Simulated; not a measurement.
# SiHF (triplet): PBE, revPBE, r2SCAN, B97M-V, PBE0, B3LYP over vertical spin and charge gaps and displaced geometries, cc-pVDZ, part 2 of 3

Gaussian basis; cc-pVDZ, all electrons in the functionals.

### 17 r2SCAN, displaced geometry v1

The input, in.yaml:

```yaml
crystal:
  periodic: [false, false, false]
  atoms:
    - {symbol: Si, position_ang: [-0.000659, -0.094225, 0.619888]}
    - {symbol: F, position_ang: [-0.001492, 0.073808, -0.986748]}
    - {symbol: H, position_ang: [0.046472, 1.234321, 1.326256]}
basis:
  gaussian: {orbitals: cc-pVDZ}
magnetization: {spin_polarized: true, initial_magnetization: 2}
hamiltonian: {xc: {name: r2SCAN}}
output: {forces: true}
```

On the command line:

```sh
$ dft run in.yaml --threads 1 --pin off --events-out ev --progress --plain --max-ram 2393MiB
```

The log of the run:

```text
Functional definition: r2SCAN
  name "r2SCAN"
  cite "Furness, Kaplan, Ning, Perdew & Sun, J. Phys. Chem. Lett. 11, 8208 (2020) doi:10.1021/acs.jpclett.0c02405"
  cite "Furness, Kaplan, Ning, Perdew & Sun, J. Phys. Chem. Lett. 11, 9248 (2020) doi:10.1021/acs.jpclett.0c03077"
  parent r2scan
  parameter k0 = 0.174
  parameter k1 = 0.065
  parameter a1 = 4.9479
  exchange = r2scan_x(k0 = k0, k1 = k1, a1 = a1)
  correlation = r2scan_c
432 factors; their error is unknown
mean field evaluation 1: about -10605.7735 eV, gradient 1.9e1 eV
mean field evaluation 2: about -10601.2040 eV, gradient 4.2e1 eV
mean field evaluation 4: about -10607.0064 eV, gradient 8.5e-1 eV
mean field evaluation 8: about -10607.0009 eV, gradient 1.6e-2 eV
mean field -10607.00088059 eV, -389.8000926782 hartree, gradient 4.4e-5 eV, S^2 2.003351; 0 other end points of the search recorded, 0 dependent functions left out
the calculation of the forces begins
reference -10607.00088929 eV, -389.8000929980 hartree; 13, 11 occupied and 24, 26 virtual orbitals, 432 factors
Total energy: -10607.00088929 eV, -389.8000929980 hartree
Atom 0 at    -0.000659    -0.094225     0.619888 Å, force     0.004851    -0.026056     1.427807 eV/Å
Atom 1 at    -0.001492     0.073808    -0.986748 Å, force    -0.003864     0.066475    -1.517911 eV/Å
Atom 2 at     0.046472     1.234321     1.326256 Å, force    -0.000987    -0.040419     0.090104 eV/Å
Dipole moment:    -0.000315    -0.042280     0.273363 e Å
```

It took 1.6 s on 1 thread of Arm Neoverse V2, shared host.

From the report: ⟨S²⟩ of the determinant 2.003 (pure triplet: 2.00).

From charge 0, triplet: -1.3 kJ/mol.

### 18 r2SCAN, displaced geometry v2

The input, in.yaml:

```yaml
crystal:
  periodic: [false, false, false]
  atoms:
    - {symbol: Si, position_ang: [0.066982, -0.102501, 0.609703]}
    - {symbol: F, position_ang: [-0.097892, 0.090048, -0.974186]}
    - {symbol: H, position_ang: [-0.021271, 1.158827, 1.373252]}
basis:
  gaussian: {orbitals: cc-pVDZ}
magnetization: {spin_polarized: true, initial_magnetization: 2}
hamiltonian: {xc: {name: r2SCAN}}
output: {forces: true}
```

Same command.

The log of the run:

```text
Functional definition: r2SCAN
  name "r2SCAN"
  cite "Furness, Kaplan, Ning, Perdew & Sun, J. Phys. Chem. Lett. 11, 8208 (2020) doi:10.1021/acs.jpclett.0c02405"
  cite "Furness, Kaplan, Ning, Perdew & Sun, J. Phys. Chem. Lett. 11, 9248 (2020) doi:10.1021/acs.jpclett.0c03077"
  parent r2scan
  parameter k0 = 0.174
  parameter k1 = 0.065
  parameter a1 = 4.9479
  exchange = r2scan_x(k0 = k0, k1 = k1, a1 = a1)
  correlation = r2scan_c
432 factors; their error is unknown
mean field evaluation 1: about -10605.7643 eV, gradient 1.9e1 eV
mean field evaluation 2: about -10601.6618 eV, gradient 4.0e1 eV
mean field evaluation 4: about -10606.9836 eV, gradient 7.9e-1 eV
mean field evaluation 8: about -10606.9775 eV, gradient 1.5e-2 eV
mean field -10606.97745630 eV, -389.7992318513 hartree, gradient 3.4e-5 eV, S^2 2.003163; 0 other end points of the search recorded, 0 dependent functions left out
the calculation of the forces begins
reference -10606.97746501 eV, -389.7992321714 hartree; 13, 11 occupied and 24, 26 virtual orbitals, 432 factors
Total energy: -10606.97746501 eV, -389.7992321714 hartree
Atom 0 at     0.066982    -0.102501     0.609703 Å, force     0.219772    -0.592197     1.644476 eV/Å
Atom 1 at    -0.097892     0.090048    -0.974186 Å, force    -0.196233     0.198516    -1.927797 eV/Å
Atom 2 at    -0.021271     1.158827     1.373252 Å, force    -0.023538     0.393681     0.283321 eV/Å
Dipole moment:     0.027873    -0.037627     0.260706 e Å
```

Run time: 1.6 s. Hardware: 1 thread of Arm Neoverse V2, shared host.

From the report: ⟨S²⟩ of the determinant 2.003 (pure triplet: 2.00).

From charge 0, triplet: +0.9 kJ/mol.

### 19 B97M-V, charge 0, triplet

The input, in.yaml:

```yaml
crystal:
  periodic: [false, false, false]
  atoms:
    - {symbol: Si, position_ang: [0.000000, -0.099697, 0.614355]}
    - {symbol: F, position_ang: [0.000000, 0.084478, -0.981128]}
    - {symbol: H, position_ang: [0.000000, 1.185681, 1.374490]}
basis:
  gaussian: {orbitals: cc-pVDZ}
magnetization: {spin_polarized: true, initial_magnetization: 2}
hamiltonian: {xc: {name: B97M-V}}
```

Same command.

The log of the run (excerpt; [...] marks lines left out):

```text
Functional definition: B97M-V
  name "B97M-V"
  cite "Mardirossian & Head-Gordon, J. Chem. Phys. 142, 074111 (2015) doi:10.1063/1.4907719"
  cite "Becke, J. Chem. Phys. 107, 8554 (1997) doi:10.1063/1.475007"
  cite "Vydrov & Van Voorhis, J. Chem. Phys. 133, 244103 (2010) doi:10.1063/1.3521275"
  # Of w^i u^j: cxij and so on, Table III.
[...]
  gx(w, u) = cx00 + cx01*u + cx02*u^2 + (cx10 + cx11*u)*w
[...]
  gos(w, u) = cos00 + cos01*u + cos03*u^3 + cos10*w + cos32*w^3*u^2
[...]
      + integral(e_c_pw_mod_opposite_spin*gos(b97_w_opposite, b97_u_opposite)) + vv10(b, c)
432 factors; their error is unknown
[...]
mean field -10605.61196729 eV, -389.7490510560 hartree, gradient 2.9e-5 eV, S^2 2.002142; 0 other end points of the search recorded, 0 dependent functions left out
reference -10605.61200636 eV, -389.7490524918 hartree; 13, 11 occupied and 24, 26 virtual orbitals, 432 factors
Total energy: -10605.61200636 eV, -389.7490524918 hartree
```

It took 2.3 s on 1 thread of Arm Neoverse V2, shared host.

From the report: ⟨S²⟩ of the determinant 2.002 (pure triplet: 2.00).

### 20 B97M-V, charge 1, quartet

in.yaml: that of step 19 with these lines changed.

```diff
@@ -8,3 +8,4 @@
   gaussian: {orbitals: cc-pVDZ}
-magnetization: {spin_polarized: true, initial_magnetization: 2}
+total_charge: 1
+magnetization: {spin_polarized: true, initial_magnetization: 3}
 hamiltonian: {xc: {name: B97M-V}}
```

Same command.

The log of the run (excerpt; [...] marks lines left out):

```text
Functional definition: B97M-V
  name "B97M-V"
  cite "Mardirossian & Head-Gordon, J. Chem. Phys. 142, 074111 (2015) doi:10.1063/1.4907719"
  cite "Becke, J. Chem. Phys. 107, 8554 (1997) doi:10.1063/1.475007"
  cite "Vydrov & Van Voorhis, J. Chem. Phys. 133, 244103 (2010) doi:10.1063/1.3521275"
  # Of w^i u^j: cxij and so on, Table III.
[...]
  gx(w, u) = cx00 + cx01*u + cx02*u^2 + (cx10 + cx11*u)*w
[...]
  gos(w, u) = cos00 + cos01*u + cos03*u^3 + cos10*w + cos32*w^3*u^2
[...]
      + integral(e_c_pw_mod_opposite_spin*gos(b97_w_opposite, b97_u_opposite)) + vv10(b, c)
432 factors; their error is unknown
[...]
mean field -10591.29397888 eV, -389.2228746871 hartree, gradient 5.8e-6 eV, S^2 3.755143; 7 other end points of the search recorded, 0 dependent functions left out
reference -10591.29401935 eV, -389.2228761742 hartree; 13, 10 occupied and 24, 27 virtual orbitals, 432 factors
Total energy: -10591.29401935 eV, -389.2228761742 hartree
```

Wall time 11 s (1 thread of Arm Neoverse V2, shared host).

From the report: ⟨S²⟩ of the determinant 3.755 (pure quartet: 3.75).

From charge 0, triplet: +1381.5 kJ/mol.

### 21 B97M-V, displaced geometry v2

The input, in.yaml:

```yaml
crystal:
  periodic: [false, false, false]
  atoms:
    - {symbol: Si, position_ang: [0.066982, -0.102501, 0.609703]}
    - {symbol: F, position_ang: [-0.097892, 0.090048, -0.974186]}
    - {symbol: H, position_ang: [-0.021271, 1.158827, 1.373252]}
basis:
  gaussian: {orbitals: cc-pVDZ}
magnetization: {spin_polarized: true, initial_magnetization: 2}
hamiltonian: {xc: {name: B97M-V}}
```

Launched as before.

The log of the run (excerpt; [...] marks lines left out):

```text
Functional definition: B97M-V
  name "B97M-V"
  cite "Mardirossian & Head-Gordon, J. Chem. Phys. 142, 074111 (2015) doi:10.1063/1.4907719"
  cite "Becke, J. Chem. Phys. 107, 8554 (1997) doi:10.1063/1.475007"
  cite "Vydrov & Van Voorhis, J. Chem. Phys. 133, 244103 (2010) doi:10.1063/1.3521275"
  # Of w^i u^j: cxij and so on, Table III.
[...]
  gx(w, u) = cx00 + cx01*u + cx02*u^2 + (cx10 + cx11*u)*w
[...]
  gos(w, u) = cos00 + cos01*u + cos03*u^3 + cos10*w + cos32*w^3*u^2
[...]
      + integral(e_c_pw_mod_opposite_spin*gos(b97_w_opposite, b97_u_opposite)) + vv10(b, c)
432 factors; their error is unknown
[...]
mean field -10605.60093287 eV, -389.7486455483 hartree, gradient 2.9e-5 eV, S^2 2.002111; 0 other end points of the search recorded, 0 dependent functions left out
reference -10605.60097191 eV, -389.7486469830 hartree; 13, 11 occupied and 24, 26 virtual orbitals, 432 factors
Total energy: -10605.60097191 eV, -389.7486469830 hartree
```

Wall time 2.4 s (1 thread of Arm Neoverse V2, shared host).

From the report: ⟨S²⟩ of the determinant 2.002 (pure triplet: 2.00).

From charge 0, triplet: +1.1 kJ/mol.

### 22 PBE0, charge 0, triplet

The input, in.yaml:

```yaml
crystal:
  periodic: [false, false, false]
  atoms:
    - {symbol: Si, position_ang: [0.000000, -0.099697, 0.614355]}
    - {symbol: F, position_ang: [0.000000, 0.084478, -0.981128]}
    - {symbol: H, position_ang: [0.000000, 1.185681, 1.374490]}
basis:
  gaussian: {orbitals: cc-pVDZ}
magnetization: {spin_polarized: true, initial_magnetization: 2}
hamiltonian: {xc: {name: PBE0}}
output: {orbitals: {seedname: orbitals}}
```

Launched as before.

The log of the run (excerpt; [...] marks lines left out):

```text
Functional definition: PBE0
  name "PBE0"
  cite "Adamo & Barone, J. Chem. Phys. 110, 6158 (1999) doi:10.1063/1.478522"
  cite "Perdew, Burke & Ernzerhof, Phys. Rev. Lett. 77, 3865 (1996) doi:10.1103/PhysRevLett.77.3865"
  parent pbe
[...]
357 factors; integrals over basis functions are off by at most 1.0e-3 eV
[...]
mean field -10602.83984281 eV, -389.6471773605 hartree, gradient 2.7e-5 eV, S^2 2.002175; 0 other end points of the search recorded, 0 dependent functions left out
reference -10602.83986364 eV, -389.6471781259 hartree; 13, 11 occupied and 24, 26 virtual orbitals, 357 factors
Total energy: -10602.83986364 eV, -389.6471781259 hartree
```

It took 0.78 s on 1 thread of Arm Neoverse V2, shared host.

From the report: ⟨S²⟩ of the determinant 2.002 (pure triplet: 2.00).

The fields below are evaluated on a grid from the run's orbitals.

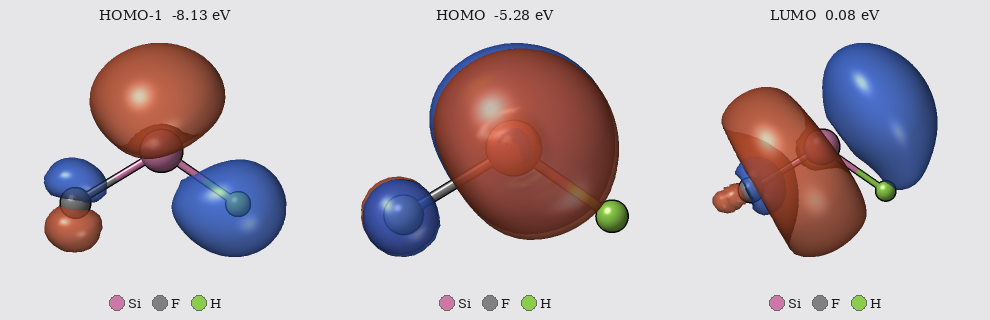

PBE0/cc-pVDZ orbitals (alpha spin) near the gap, drawn at the value that encloses 70 % of each; the two colours are the two signs.

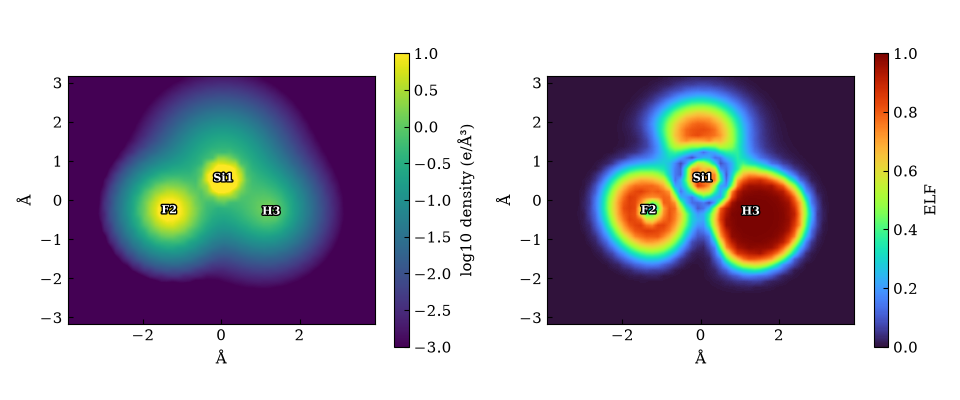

Density (left) and ELF (right) in a plane through or near 3 of the atoms.

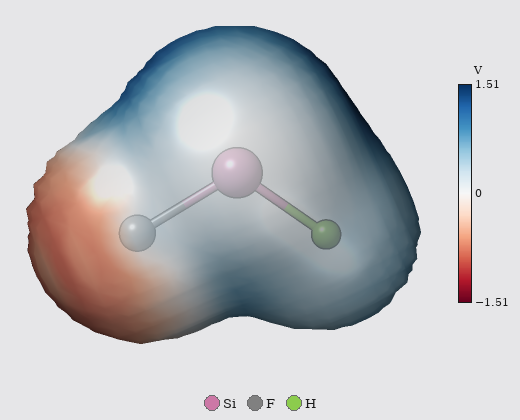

The potential that a unit positive charge feels on the 0.002 e/bohr³ surface, from -0.93 V near F2 to 1.51 V near Si1.

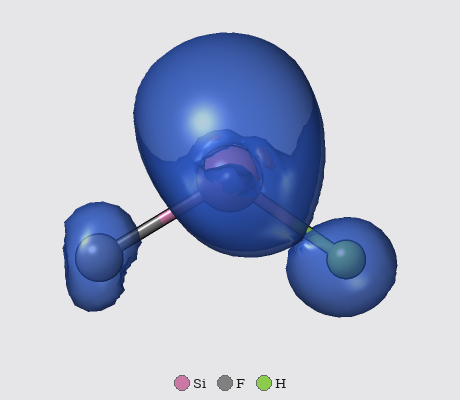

Spin density at ±0.06 e/Å³ (alpha excess blue, beta excess red).

### 23 PBE0, charge 0, singlet

in.yaml: that of step 22 with these lines changed.

```diff
@@ -8,3 +8,3 @@
   gaussian: {orbitals: cc-pVDZ}
-magnetization: {spin_polarized: true, initial_magnetization: 2}
+magnetization: {spin_polarized: true, initial_magnetization: 0}
 hamiltonian: {xc: {name: PBE0}}
```

Same command.

The log of the run (excerpt; [...] marks lines left out):

```text
Functional definition: PBE0
  name "PBE0"
  cite "Adamo & Barone, J. Chem. Phys. 110, 6158 (1999) doi:10.1063/1.478522"
  cite "Perdew, Burke & Ernzerhof, Phys. Rev. Lett. 77, 3865 (1996) doi:10.1103/PhysRevLett.77.3865"
  parent pbe
[...]
357 factors; integrals over basis functions are off by at most 1.0e-3 eV
[...]
mean field -10604.01707711 eV, -389.6904399227 hartree, gradient 1.8e-6 eV, S^2 0.000000; 1 other end points of the search recorded, 0 dependent functions left out
reference -10604.01709556 eV, -389.6904406009 hartree; 12, 12 occupied and 25, 25 virtual orbitals, 357 factors
Total energy: -10604.01709556 eV, -389.6904406009 hartree
```

It took 1.2 s on 1 thread of Arm Neoverse V2, shared host.

From the report: ⟨S²⟩ of the determinant 0.000 (pure singlet: 0.00).

From charge 0, triplet: -113.6 kJ/mol.

### 24 PBE0, charge 0, quintet

in.yaml: that of step 23 with these lines changed.

```diff
@@ -8,4 +8,4 @@
   gaussian: {orbitals: cc-pVDZ}
-magnetization: {spin_polarized: true, initial_magnetization: 0}
+magnetization: {spin_polarized: true, initial_magnetization: 4}
 hamiltonian: {xc: {name: PBE0}}
-output: {orbitals: {seedname: orbitals}}
+output: {forces: true, orbitals: {seedname: orbitals}}
```

Launched as before.

The log of the run:

```text
Functional definition: PBE0
  name "PBE0"
  cite "Adamo & Barone, J. Chem. Phys. 110, 6158 (1999) doi:10.1063/1.478522"
  cite "Perdew, Burke & Ernzerhof, Phys. Rev. Lett. 77, 3865 (1996) doi:10.1103/PhysRevLett.77.3865"
  parent pbe
  parameter a = 0.25
  parameter kappa = 0.804
  parameter beta = 0.06672455060314922
  exchange = (1 - a)*pbe_x(kappa = kappa, mu = beta*pi^2/3) + a*exact_x
  correlation = pbe_c(beta = beta)
357 factors; integrals over basis functions are off by at most 1.0e-3 eV
mean field evaluation 1: about -10592.2053 eV, gradient 1.1e1 eV
mean field evaluation 2: about -10588.7185 eV, gradient 3.4e1 eV
mean field evaluation 4: about -10593.5729 eV, gradient 4.7e0 eV
mean field evaluation 8: about -10593.8260 eV, gradient 7.0e-1 eV
mean field evaluation 16: about -10593.8333 eV, gradient 6.6e-3 eV
mean field evaluation 32: about -10593.6223 eV, gradient 3.9e0 eV
mean field -10593.83327338 eV, -389.3161920387 hartree, gradient 4.8e-5 eV, S^2 6.003040; 3 other end points of the search recorded, 0 dependent functions left out
the calculation of the forces begins
reference -10593.83329537 eV, -389.3161928469 hartree; 14, 10 occupied and 23, 27 virtual orbitals, 357 factors
Total energy: -10593.83329537 eV, -389.3161928469 hartree
Atom 0 at     0.000000    -0.099697     0.614355 Å, force     0.000000    -3.240759     4.368842 eV/Å
Atom 1 at     0.000000     0.084478    -0.981128 Å, force    -0.000000     0.510338    -6.244860 eV/Å
Atom 2 at     0.000000     1.185681     1.374490 Å, force    -0.000000     2.730421     1.876018 eV/Å
Dipole moment:    -0.000000     0.159520     0.246126 e Å
```

Run time: 1.3 s. Hardware: 1 thread of Arm Neoverse V2, shared host.

From the report: ⟨S²⟩ of the determinant 6.003 (pure quintet: 6.00).

From charge 0, triplet: +869.0 kJ/mol.

### 25 PBE0, charge 1, doublet

in.yaml: that of step 24 with these lines changed.

```diff
@@ -8,3 +8,4 @@
   gaussian: {orbitals: cc-pVDZ}
-magnetization: {spin_polarized: true, initial_magnetization: 4}
+total_charge: 1
+magnetization: {spin_polarized: true, initial_magnetization: 1}
 hamiltonian: {xc: {name: PBE0}}
```

Same command.

The log of the run:

```text
Functional definition: PBE0
  name "PBE0"
  cite "Adamo & Barone, J. Chem. Phys. 110, 6158 (1999) doi:10.1063/1.478522"
  cite "Perdew, Burke & Ernzerhof, Phys. Rev. Lett. 77, 3865 (1996) doi:10.1103/PhysRevLett.77.3865"
  parent pbe
  parameter a = 0.25
  parameter kappa = 0.804
  parameter beta = 0.06672455060314922
  exchange = (1 - a)*pbe_x(kappa = kappa, mu = beta*pi^2/3) + a*exact_x
  correlation = pbe_c(beta = beta)
357 factors; integrals over basis functions are off by at most 1.0e-3 eV
mean field evaluation 1: about -10582.9455 eV, gradient 5.9e1 eV
mean field evaluation 2: about -10447.8809 eV, gradient 1.7e2 eV
mean field evaluation 4: about -10594.8689 eV, gradient 1.7e0 eV
mean field evaluation 8: about -10594.9396 eV, gradient 1.7e-1 eV
mean field evaluation 16: about -10594.9398 eV, gradient 1.6e-4 eV
mean field -10594.93979182 eV, -389.3568558412 hartree, gradient 2.2e-5 eV, S^2 0.755175; 0 other end points of the search recorded, 0 dependent functions left out
the calculation of the forces begins
reference -10594.93981030 eV, -389.3568565205 hartree; 12, 11 occupied and 25, 26 virtual orbitals, 357 factors
Total energy: -10594.93981030 eV, -389.3568565205 hartree
Atom 0 at     0.000000    -0.099697     0.614355 Å, force    -0.000000    -0.520999    -0.652588 eV/Å
Atom 1 at     0.000000     0.084478    -0.981128 Å, force     0.000000    -0.010224     0.380229 eV/Å
Atom 2 at     0.000000     1.185681     1.374490 Å, force    -0.000000     0.531223     0.272359 eV/Å
Dipole moment:    -0.000000    -0.031669     0.850818 e Å
```

Wall time 0.87 s (1 thread of Arm Neoverse V2, shared host).

From the report: ⟨S²⟩ of the determinant 0.755 (pure doublet: 0.75).

From charge 0, triplet: +762.2 kJ/mol.

### 26 PBE0, charge 1, quartet

in.yaml: that of step 25 with these lines changed.

```diff
@@ -9,3 +9,3 @@
 total_charge: 1
-magnetization: {spin_polarized: true, initial_magnetization: 1}
+magnetization: {spin_polarized: true, initial_magnetization: 3}
 hamiltonian: {xc: {name: PBE0}}
```

Same command.

The log of the run:

```text
Functional definition: PBE0
  name "PBE0"
  cite "Adamo & Barone, J. Chem. Phys. 110, 6158 (1999) doi:10.1063/1.478522"
  cite "Perdew, Burke & Ernzerhof, Phys. Rev. Lett. 77, 3865 (1996) doi:10.1103/PhysRevLett.77.3865"
  parent pbe
  parameter a = 0.25
  parameter kappa = 0.804
  parameter beta = 0.06672455060314922
  exchange = (1 - a)*pbe_x(kappa = kappa, mu = beta*pi^2/3) + a*exact_x
  correlation = pbe_c(beta = beta)
357 factors; integrals over basis functions are off by at most 1.0e-3 eV
mean field evaluation 1: about -10575.8086 eV, gradient 5.9e1 eV
mean field evaluation 2: about -10436.9219 eV, gradient 1.7e2 eV
mean field evaluation 4: about -10588.1349 eV, gradient 9.1e0 eV
mean field evaluation 8: about -10588.5840 eV, gradient 9.9e-1 eV
mean field evaluation 16: about -10588.5906 eV, gradient 1.4e-3 eV
mean field evaluation 32: about -10588.2127 eV, gradient 1.6e0 eV
mean field -10588.59064614 eV, -389.1235290410 hartree, gradient 1.5e-5 eV, S^2 3.758044; 3 other end points of the search recorded, 0 dependent functions left out
the calculation of the forces begins
reference -10588.59066732 eV, -389.1235298195 hartree; 13, 10 occupied and 24, 27 virtual orbitals, 357 factors
Total energy: -10588.59066732 eV, -389.1235298195 hartree
Atom 0 at     0.000000    -0.099697     0.614355 Å, force     0.000000    -4.875405     1.469605 eV/Å
Atom 1 at     0.000000     0.084478    -0.981128 Å, force    -0.000000     1.208138    -2.496409 eV/Å
Atom 2 at     0.000000     1.185681     1.374490 Å, force     0.000000     3.667267     1.026804 eV/Å
Dipole moment:    -0.000000     0.205259     0.758113 e Å
```

It took 1.2 s on 1 thread of Arm Neoverse V2, shared host.

From the report: ⟨S²⟩ of the determinant 3.758 (pure quartet: 3.75).

From charge 0, triplet: +1374.8 kJ/mol.

The fields below are evaluated on a grid from the run's orbitals.

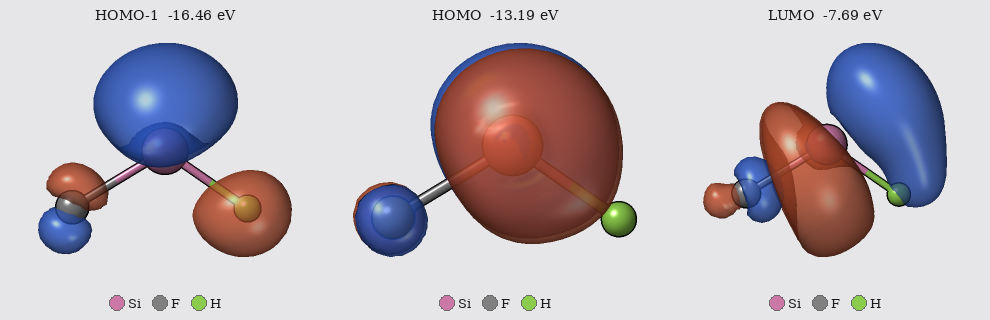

Frontier orbitals at PBE0/cc-pVDZ (alpha spin); each surface holds 70 % of the orbital's density, blue and red mark the sign.

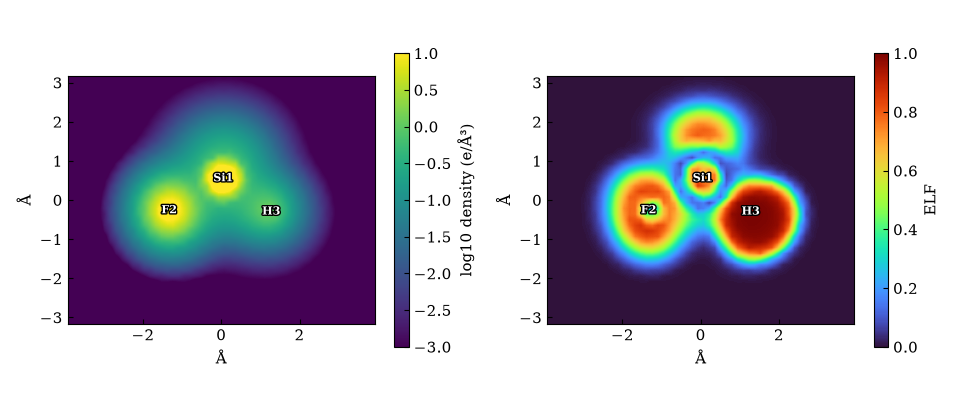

Density (left) and ELF (right) in a plane through or near 3 of the atoms.

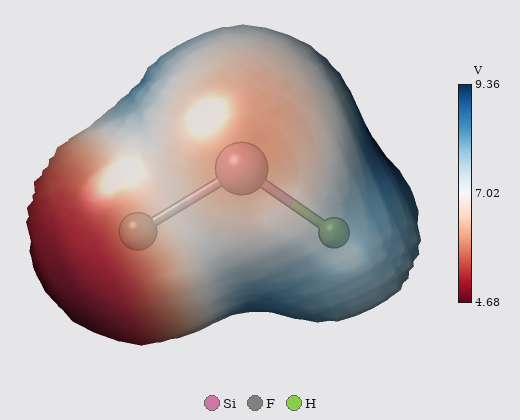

The potential that a unit positive charge feels on the 0.002 e/bohr³ surface, from 4.68 V near F2 to 9.36 V near H3.

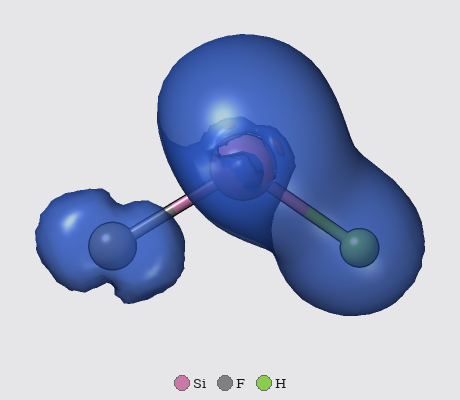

Spin density at ±0.08 e/Å³ (alpha excess blue, beta excess red).

(Part 2 of 3 ends here.)
